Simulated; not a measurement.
**Bands by layer and vacuum level of the (100) face of hcp Zn (14-atom slab)**

How far below the vacuum do the levels of the (100) face of hcp Zn (14-atom slab) lie, and where along the normal do they sit?

Method: DFT, PBEsol, plane-wave PAW, default files, scalar-relativistic.

The database entry behind the starting cell differs from later determinations by our own check (about 0.3 % long), so it need not match the best structure at ambient conditions.

## Step 1: Starting point

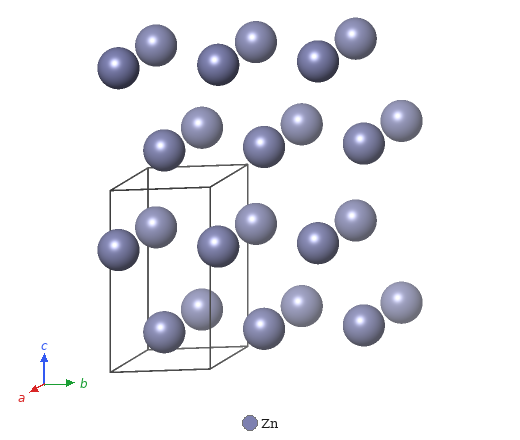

The starting structure, seen slightly off an axis (zinc blue). 2×3×2 cells are drawn.

## Step 2: The crystal that the slab is cut from

The crystal itself, as given and without relaxation, is the reference for what the surface changes.

The input, input.yaml:

```yaml
crystal:
  lattice:
    - [2.67, 0.0, 0.0]
    - [-1.335, 2.3122878281, 0.0]
    - [0.0, 0.0, 4.966]
  atoms:
    - { symbol: Zn, position: [0.6666666667, 0.3333333333, 0.75] }
    - { symbol: Zn, position: [0.3333333333, 0.6666666667, 0.25] }
kpoints:
  mp_grid: { grid: [12, 12, 6] }
scf:
  occupations: { method: fermi_dirac, width: 0.05 }
  n_extra_bands: 4
hamiltonian:
  xc: pbesol
  pseudopotentials: { kind: paw }
output:
  forces: true
  stress: true
```

Started as:

```
> dft run input.yaml --threads 4 --pin off --max-ram 12288MiB --backend cpu --events-out ev --progress --plain --runs-dir out
```

Numbers of over 12 decimals in the logs are rounded to 6 here.

The program printed:

```text
scf.n_extra_bands = 4 over 12 filled bands (N_el = 24.0): the run solves 16 bands
Engine: dft, x86_64-unknown-linux-gnu
Pseudopotentials: kind: paw
Pseudopotential: Zn, paw, valence charge 12, recommended cutoff 420 eV (normal), Zn.paw
Functional definition: PBEsol
  exchange = pbesol_x
  correlation = pbesol_c
Crystal: 2 atoms, lattice volume = 30.659 Å³
Basis set: ecut = 420 eV, 623 PW (Γ), exchange–correlation on 36×36×72 points (8 copies of the dense FFT grid, shifted against one another)
Bands: 16, of which v1, the nominal top of the filled ones, is band 12 counted from 1 (11 counted from 0)
Symmetry: 24 space group operations
Space group: P63/mmc (ITA 194), of the structure as read, at distance tolerance 3.1e-5 Å
k-points: 76 of 864
Non-local potential: Zn, projectors of the file, l = 0: 2, l = 1: 2, l = 2: 3, l = 3: 1
PAW form: soft (Blöchl's): semilocal exchange-correlation on the pseudo side does not see the compensation charge
PAW frozen core: Zn, regenerated for the run's functional, and the local potential with it (the file was generated under x = pbe(κ = 0.804, μ = 0.219515), c = pbe(β = 0.066725))
PAW one-centre angular grid: Zn, 590 points (default); XC on 64 Gauss nodes
Initial density: superposition of atomic densities (neutral atoms: chi_scale 0, normalization atom), corrected by the library's trained network
Initial wavefunctions: pseudopotential atomic-orbital guess
Functional: x = pbesol(κ = 0.804, μ = 0.123457), c = pbesol(β = 0.046)
SCF iter   1: F=—  HF=-6561.754608 eV  |F-HF|=—  |Δ(HF+E_count)|=         —  Δρ=4.90e-3  dr2=3.88e-3  ethr=1.77e-3  ⟨swp⟩=5.1  Hψ=6057  notcnv=0
preconditioner: auto → none  [metal: Δε(μ)=0.099 eV  Ē_g=12.938 eV  σ=0.050 eV  W_gap=0.41  n_scr=4 (ndim 8)  ℏωp=32.9 eV  f_vac=0.000  D(μ)=0.49/eV (n_scr^D=2)  sad-step TF]
SCF iter   2: F=—  HF=-6561.753688 eV  |F-HF|=—  |Δ(HF+E_count)|=   9.20e-4  Δρ=6.55e-4  dr2=6.72e-5  ethr=1.62e-5  ⟨swp⟩=2.0  Hψ=3016  notcnv=0
SCF iter   3: F=—  HF=-6561.753457 eV  |F-HF|=—  |Δ(HF+E_count)|=   2.31e-4  Δρ=5.83e-4  dr2=6.11e-5  ethr=2.80e-7  ⟨swp⟩=2.1  Hψ=2156  notcnv=0
SCF iter   4: F=—  HF=-6561.753436 eV  |F-HF|=—  |Δ(HF+E_count)|=   2.11e-5  Δρ=6.75e-5  dr2=4.07e-7  ethr=2.55e-7  ⟨swp⟩=2.6  Hψ=2191  notcnv=0
iter 5 did not close the SCF: its close was put off for the readings that it lacked (scf_convergence_deferred on its scf_iter line)
SCF iter   5: F=-6561.753436 eV  HF=-6561.753436 eV  |F-HF|=2.33e-9  |Δ(HF+E_count)|=   8.28e-7  Δρ=1.34e-5  dr2=2.41e-8  ethr=1.70e-9  ⟨swp⟩=2.2  Hψ=2209  notcnv=0
SCF iter   6: F=-6561.753436 eV  HF=-6561.753436 eV  |F-HF|=4.90e-9  |Δ(HF+E_count)|=   1.56e-8  Δρ=6.02e-6  dr2=5.65e-9  ethr=1.00e-10  ⟨swp⟩=2.5  Hψ=4853  notcnv=0
SCF 1 converged in 6 iterations: F = -6561.753436 eV  dr2 = 5.65e-9
  greatest PAW one-centre occupation: 0.981 electrons in one spin orbital (limit 2), on the Zn atom at site 1 (counted from 0), in its partial waves of l = 2
SCF converged after 6 iterations
Free energy (F): -6561.753436 eV
Harris-Foulkes:  -6561.753436 eV  (|F-HF|=4.90e-9)
Internal energy: -6561.749096 eV  (E = F + TS)
E sigma→0 (E₀):  -6561.751266 eV
Entropy (-TS):   -0.004341 eV (-2.170 meV/atom)
Fermi energy:    10.845607 eV
--- Per-component energies (eV) ---
  E_band       = 91.383224
  E_kinetic    = 262.028503
  E_local      = -3087.398153  (includes V_loc(G=0)·N_el)
  E_nonlocal   = 1223.678774
  E_hartree    = 1290.728129
  E_xc         = -272.314908
  E_vxc        = -106.169531  (∫ρ·V_xc dr)
  E_paw        = -3575.767786  (= ΣΔE_a)
  E_vpaw       = -782.217168  (= ΣTr[D̂ρ^β])
  E_aug_tail   = -0.000742  (compensation charges beyond the density's cutoff)
  E_ewald      = -2404.297622
  E_core_change = 1.594710  (= ΣΔE_core)
  E_smearing   = -0.004341  (= −TS)
  E_closure    = -0.000000  (closes the sum)
  Σ components = -6561.753436   (vs F -6561.753436, Δ=0.00e0)
--- Forces (eV/Å), atoms counted from 1 ---
  atom   1  Zn    -0.00000000    -0.00000000    -0.00000000
  atom   2  Zn     0.00000000     0.00000000     0.00000000
  max |Σ_I F_I| component: 1.85e-17 eV/Å
--- Stress (GPa, compression-positive) ---
       -8.001887      -0.000000       0.000000
       -0.000000      -8.001887       0.000000
        0.000000       0.000000      -0.958770
  P = ⅓ Tr σ = -5.6542 GPa (-56.542 kbar)
```

Run time: 0.58 s. Hardware: 4 threads of Intel Xeon 6975P-C (Granite Rapids), shared host; peak memory 0.36 GiB.

This step gave:

```yaml
free_energy: -6561.7534 eV
energy_at_zero_smearing: -6561.7513 eV
smearing_term_ts: 0.004341 eV
fermi_energy: 10.85 eV
symmetry_operations: 24
pressure: -5.654 GPa
```

At this lattice the functional leaves a pressure of -5.7 GPa, which narrows the bands against the functional's own equilibrium.

The run ends at a pressure of -5.65 GPa.

## Step 3: Relaxation

System of this step: Zn. The cell holds 14 atoms: 14 Zn. Its edges and angles: a = 2.670 Å, b = 4.966 Å, c = 27.644 Å, α = 90.0°, β = 90.0°, γ = 90.0°. It derives from Zn. How the cell was made: stoichiometric; both faces alike. Regions: L1, 1 atom (1 Zn); L2, 1 atom (1 Zn); L3, 1 atom (1 Zn); mid, 2 atoms (2 Zn); rest, 9 atoms (9 Zn). Vacuum lies along c.

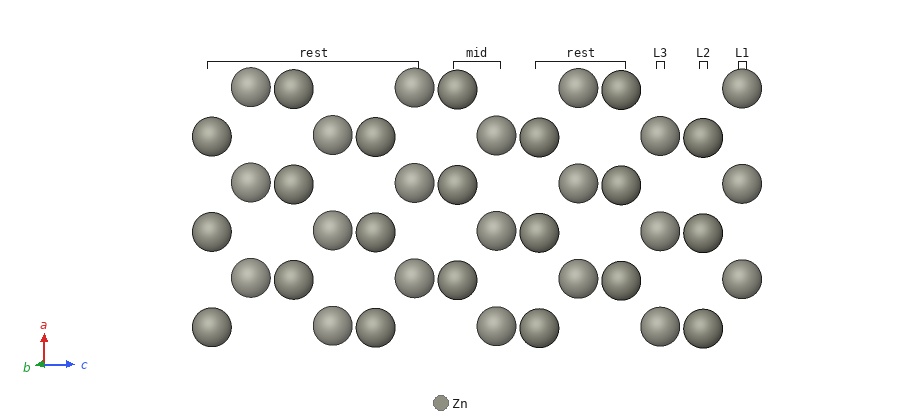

The cell of this step (zinc grey). 3×1×1 cells are drawn.

Levels and vacuum steps follow bond lengths, so the atoms are relaxed first. 6 atoms are held to stand for the bulk.

The input, input.yaml:

```yaml
crystal:
  lattice:
    - [2.67, 0.0, 0.0]
    - [0.0, 4.966, 0.0]
    - [0.0, 0.0, 27.644489578]
  atoms:
    - { symbol: Zn, position: [0.75, 0.25, 0.764871767] }
    - { symbol: Zn, position: [0.25, 0.75, 0.736990528] }
    - { symbol: Zn, position: [0.25, 0.25, 0.681228051] }
    - { symbol: Zn, position: [0.75, 0.75, 0.653346812] }
    - { symbol: Zn, position: [0.75, 0.25, 0.597584335] }
    - { symbol: Zn, position: [0.25, 0.75, 0.569703096] }
    - { symbol: Zn, position: [0.25, 0.25, 0.513940619] }
    - { symbol: Zn, position: [0.75, 0.75, 0.486059381] }
    - { symbol: Zn, position: [0.75, 0.25, 0.430296904] }
    - { symbol: Zn, position: [0.25, 0.75, 0.402415665] }
    - { symbol: Zn, position: [0.25, 0.25, 0.346653188] }
    - { symbol: Zn, position: [0.75, 0.75, 0.318771949] }
    - { symbol: Zn, position: [0.75, 0.25, 0.263009472] }
    - { symbol: Zn, position: [0.25, 0.75, 0.235128233] }
kpoints:
  mp_grid: { grid: [12, 6, 1] }
scf:
  occupations: { method: fermi_dirac, width: 0.05 }
  n_extra_bands: 12
hamiltonian:
  xc: pbesol
  pseudopotentials: { kind: paw }
output:
  forces: true
  write_potential: true
  volumetric_format: []
relax:
  f_tol: 0.03
  max_steps: 45
  constraints: [{ sites: [4, 5, 6, 7, 8, 9] }]
```

The program printed:

```text
[...]
Crystal: 14 atoms, lattice volume = 366.544 Å³
Basis set: ecut = 420 eV, 7225 PW (Γ), exchange–correlation on 36×72×384 points (8 copies of the dense FFT grid, shifted against one another)
Bands: 96, of which v1, the nominal top of the filled ones, is band 84 counted from 1 (83 counted from 0)
Symmetry: 8 space group operations
[...]
k-points: 28 of 72
[...]
SCF iter   1: F=—  HF=-45930.618134 eV  |F-HF|=—  |Δ(HF+E_count)|=         —  Δρ=3.11e-3  dr2=3.37e-2  ethr=1.77e-3  ⟨swp⟩=11.9  Hψ=14843  notcnv=0  defer=44
[...]
SCF iter   6: F=-45930.621333 eV  HF=-45930.621341 eV  |F-HF|=8.42e-6  |Δ(HF+E_count)|=   2.04e-6  Δρ=4.92e-5  dr2=7.62e-6  ethr=1.11e-8  ⟨swp⟩=11.2  Hψ=32325  notcnv=0
SCF 1 converged in 6 iterations: F = -45930.621333 eV  dr2 = 7.62e-6
[...]
relax step   1: F+E_penalty+E_count = -45930.62133294 eV  Δ(F+E_penalty+E_count) = +0.000e0 eV  max|allowed force component| = 2.940e-1 eV/Å  Δτ_max = 0.0000 Å  (6 SCF iters, dr2 threshold 2.25e-5 eV, accepted)
[...]
iter 1 solved again at ethr=1.25e-5 eV; its pass at ethr=3.10e-3 eV (dr2=2.11e-2 eV) is discarded
[...]
SCF iter   6: F=-45930.736746 eV  HF=-45930.736749 eV  |F-HF|=2.45e-6  |Δ(HF+E_count)|=   2.50e-6  Δρ=2.88e-5  dr2=2.02e-6  ethr=3.22e-9  ⟨swp⟩=13.3  Hψ=33646  notcnv=0
SCF 2 converged in 6 iterations: F = -45930.736746 eV  dr2 = 2.02e-6
relax step   2: F+E_penalty+E_count = -45930.73674621 eV  Δ(F+E_penalty+E_count) = -1.154e-1 eV  max|allowed force component| = 1.604e-1 eV/Å  Δτ_max = 0.1410 Å  (6 SCF iters, dr2 threshold 5.40e-6 eV, accepted)
SCF iter   1: F=—  HF=-45930.787497 eV  |F-HF|=—  |Δ(HF+E_count)|=         —  Δρ=3.06e-3  dr2=3.05e-2  ethr=1.89e-4  ⟨swp⟩=7.0  Hψ=10684  notcnv=0  defer=89
[...]
SCF iter   7: F=-45930.779488 eV  HF=-45930.779488 eV  |F-HF|=9.17e-10  |Δ(HF+E_count)|=   8.90e-7  Δρ=5.10e-6  dr2=9.28e-8  ethr=9.58e-10  ⟨swp⟩=12.6  Hψ=31897  notcnv=0
SCF 3 converged in 7 iterations: F = -45930.779488 eV  dr2 = 9.28e-8
relax step   3: F+E_penalty+E_count = -45930.77948849 eV  Δ(F+E_penalty+E_count) = -4.274e-2 eV  max|allowed force component| = 5.658e-2 eV/Å  Δτ_max = 0.1337 Å  (7 SCF iters, dr2 threshold 1.61e-6 eV, accepted)
[...]
relax step   4: F+E_penalty+E_count = -45930.78025429 eV  Δ(F+E_penalty+E_count) = -7.658e-4 eV  max|allowed force component| = 4.314e-2 eV/Å  Δτ_max = 0.0630 Å  (7 SCF iters, accepted)
SCF iter   1: F=—  HF=-45930.782654 eV  |F-HF|=—  |Δ(HF+E_count)|=         —  Δρ=6.14e-4  dr2=1.17e-3  ethr=7.01e-6  ⟨swp⟩=4.3  Hψ=7839  notcnv=0  defer=90
[...]
SCF iter   6: F=-45930.782246 eV  HF=-45930.782246 eV  |F-HF|=8.14e-8  |Δ(HF+E_count)|=   1.41e-7  Δρ=5.16e-6  dr2=5.87e-8  ethr=5.95e-11  ⟨swp⟩=11.8  Hψ=27327  notcnv=0
SCF 5 converged in 6 iterations: F = -45930.782246 eV  dr2 = 5.87e-8
relax step   5: F+E_penalty+E_count = -45930.78224565 eV  Δ(F+E_penalty+E_count) = -1.991e-3 eV  max|allowed force component| = 1.062e-3 eV/Å  Δτ_max = 0.0298 Å  (6 SCF iters, accepted)
NSCF: frozen V_eff on 28 k-points
the band table was solved once a step of the walk had ended and its energy, with any forces and stress, was formed, with the checks that follow a solve (14171 applications of the Hamiltonian). They found nothing against the state; the energy, forces and stress were not computed again (output.eigenvalues in the input reference)
WARN: The output density's exchange-correlation potential varies sharply where the density is thin. Do not read a vacuum level from v_tot or v_xc, or from such a field of the output density. On a cell that repeats whose density bears no net charge and no dipole along the vacuum's axis use v_es (v_loc + v_h of the components); under efield.dipole_correction with no amplitude use v_es + v_field, which holds any externa [...]
SCF converged after 6 iterations
Free energy (F): -45930.782246 eV
[...]
Internal energy: -45930.751883 eV  (E = F + TS)
E sigma→0 (E₀):  -45930.767064 eV
Entropy (-TS):   -0.030362 eV (-2.169 meV/atom)
Fermi energy:    4.498534 eV
[...]
--- Forces (eV/Å), atoms counted from 1 ---
  atom   1  Zn     0.00000000     0.00000000     0.00053496
  atom   2  Zn    -0.00000000     0.00000000     0.00068331
  atom   3  Zn     0.00000000     0.00000000     0.00106206
  atom   4  Zn    -0.00000000     0.00000000    -0.00038488
  atom   5  Zn    -0.00000000    -0.00000000    -0.52822401
  atom   6  Zn     0.00000000    -0.00000000     0.11477905
  atom   7  Zn     0.00000000     0.00000000    -0.03506615
  atom   8  Zn     0.00000000     0.00000000     0.03506615
  atom   9  Zn     0.00000000     0.00000000    -0.11477905
  atom  10  Zn     0.00000000     0.00000000     0.52822401
  atom  11  Zn     0.00000000    -0.00000000     0.00038488
  atom  12  Zn     0.00000000     0.00000000    -0.00106206
  atom  13  Zn    -0.00000000     0.00000000    -0.00068331
  atom  14  Zn    -0.00000000    -0.00000000    -0.00053496
  max |Σ_I F_I| component: 1.46e-17 eV/Å
--- Band table (eV; the first three rows and the last of 28) ---
  k-point 0: bands = [... 80 lower, 1.7579, 2.2296, 2.4027, 2.4440, 2.9390, 3.4561, 3.8474, 4.2522, ... 8 higher]
  k-point 1: bands = [... 80 lower, 1.3180, 2.2235, 2.5861, 3.4574, 3.5763, 3.9790, 4.5647, 4.5968, ... 8 higher]
  k-point 2: bands = [... 80 lower, 0.7089, 1.5927, 2.1447, 3.0345, 3.7822, 4.5933, 6.0256, 6.1844, ... 8 higher]
  k-point 27: bands = [... 80 lower, 2.8169, 2.8169, 3.2610, 3.2610, 4.8263, 4.8263, 5.1946, 5.1946, ... 8 higher]
--- Relaxed structure (5 steps of the walk, 5 accepted, 0 SCFs on fresh bases) ---
  F+E_penalty+E_count = -45930.78224565 eV   max|allowed force component| = 1.062e-3 eV/Å
  atoms:
    - { symbol: Zn, position: [0.750000, 0.250000, 0.756135] }
    - { symbol: Zn, position: [0.250000, 0.750000, 0.743128] }
    - { symbol: Zn, position: [0.250000, 0.250000, 0.675751] }
    - { symbol: Zn, position: [0.750000, 0.750000, 0.655610] }
    - { symbol: Zn, position: [0.750000, 0.250000, 0.597584335] }
    - { symbol: Zn, position: [0.250000, 0.750000, 0.569703096] }
    - { symbol: Zn, position: [0.250000, 0.250000, 0.513940619] }
    - { symbol: Zn, position: [0.750000, 0.750000, 0.486059381] }
    - { symbol: Zn, position: [0.750000, 0.250000, 0.430297] }
    - { symbol: Zn, position: [0.250000, 0.750000, 0.402415665] }
    - { symbol: Zn, position: [0.250000, 0.250000, 0.344390] }
    - { symbol: Zn, position: [0.750000, 0.750000, 0.324249] }
    - { symbol: Zn, position: [0.750000, 0.250000, 0.256872] }
    - { symbol: Zn, position: [0.250000, 0.750000, 0.243865] }
```

Wall time 55 s (4 threads); peak memory 1.5 GiB; 3.5 min of CPU time.

Step by step:

```csv
step,energy less that of the first step (eV),largest force component (eV/Å)
1,0.0000,0.2940
2,-0.1154,0.1604
3,-0.1582,0.0566
4,-0.1589,0.0431
5,-0.1609,0.0011
```

Forces are held to the 8 operations that the run works with; a distortion that breaks them can't arise in this run.

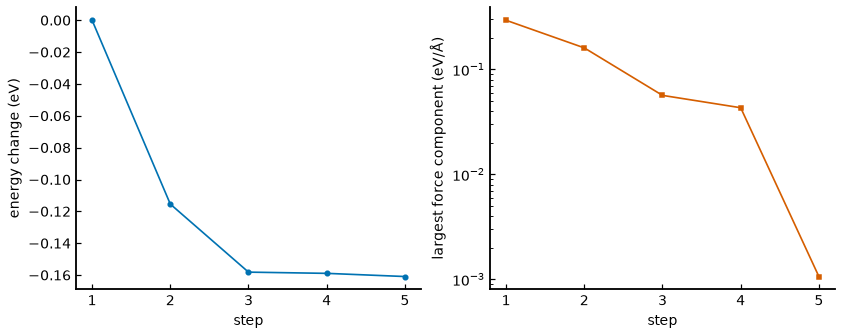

Energy and largest force along the relaxation.

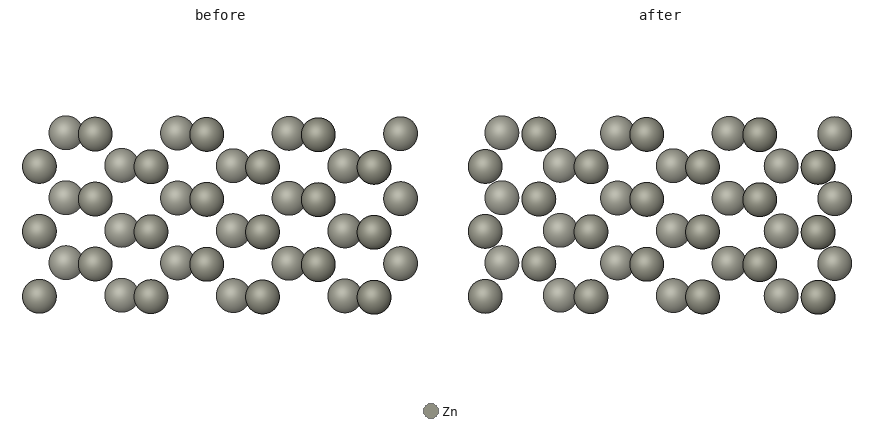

The structure before and after the relaxation, drawn at the same scale.

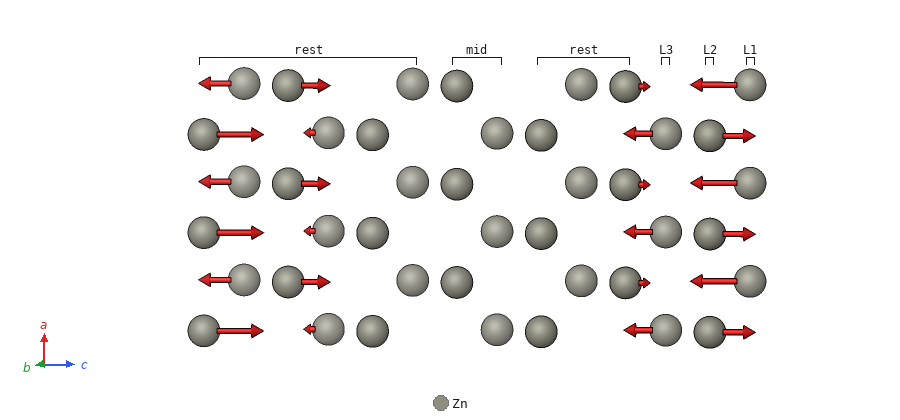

Displacements in the relaxation, exaggerated; the longest in the cell stands for 0.24 Å. 3×1×1 cells are drawn.

The atoms that moved most (Å):

| atom | dx | dy | dz | length |
| --- | --- | --- | --- | --- |
| Zn1 | 0.000 | 0.000 | -0.242 | 0.242 |
| Zn14 | 0.000 | 0.000 | 0.242 | 0.242 |
| Zn2 | 0.000 | 0.000 | 0.170 | 0.170 |
| Zn13 | 0.000 | 0.000 | -0.170 | 0.170 |
| Zn3 | 0.000 | 0.000 | -0.151 | 0.151 |
| Zn12 | 0.000 | 0.000 | 0.151 | 0.151 |
| Zn11 | 0.000 | 0.000 | -0.063 | 0.063 |
| Zn4 | 0.000 | 0.000 | 0.063 | 0.063 |

Numbers from this step:

```yaml
free_energy: -45930.7822 eV
energy_at_zero_smearing: -45930.7671 eV
smearing_term_ts: 0.03036 eV
fermi_energy: 4.499 eV
symmetry_operations: 8
work_function_upper_face: 4.342 eV
work_function_lower_face: 4.342 eV
```

The relaxation ends 11 meV an atom lower, with a largest force component of 0.0011 eV/Å on the free atoms.

[end of part 1 of 3]

[Logs are printed without paths, hosts, clocks, repeated set-up lines and the standing remarks that a program may print on its own settings, such as how far it seeks lower states.]

[Hosts, paths, dates, database ids (printed as entryN), source tags and the programs' standing remarks are cut or masked in the printed files.]

[Maps of the electrostatic potential energy from the program leave out the sawtooth potential of an applied field or a dipole correction, so their vacuum need not be flat; work functions include it.]
